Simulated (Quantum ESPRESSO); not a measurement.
# Structure of PrNiC₂

PrNiC₂, orthorhombic, space group Amm2 (No. 38), with a = 3.865 Å, b = 4.506 Å and c = 6.034 Å. The picture shows the structure after relaxing cell and atoms with PBEsol in Quantum ESPRESSO.

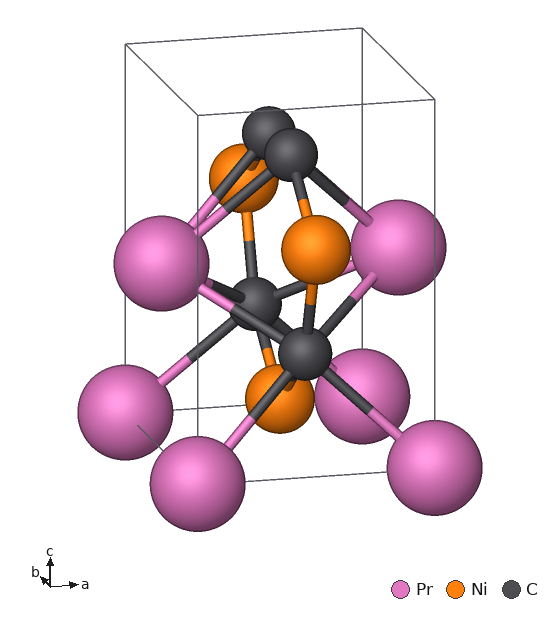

The picture shows more atoms than one cell owns: a corner is shared by eight cells, an edge by four and a face by two. That gives:

| element | place | drawn | share of each | atoms |
| --- | --- | --- | --- | --- |
| Pr | on an edge | 4 | 1/4 | 1 |
| Pr | on a face | 2 | 1/2 | 1 |
| Ni | on a face | 2 | 1/2 | 1 |
| Ni | inside | 1 | 1 | 1 |
| C | inside | 4 | 1 | 4 |

So the cell holds 2 Pr, 2 Ni and 4 C, which is two formula units of PrNiC₂.

Its volume is 105.08 Å³ and the atoms in it weigh 447.25 u, so the density is 447.25 × 1.6605 / 105.08 = 7.07 g/cm³.

Run time: 5.6 min on 8 MPI ranks of Intel Xeon 6975P-C (Granite Rapids), shared host (Quantum ESPRESSO's pw.x, cell relaxation, PBEsol, spin-polarised, PrNiC2, 4 atoms, k-mesh 8×8×8, cutoff 1333.4 eV).

[This study's Quantum ESPRESSO runs used version 7.5.]
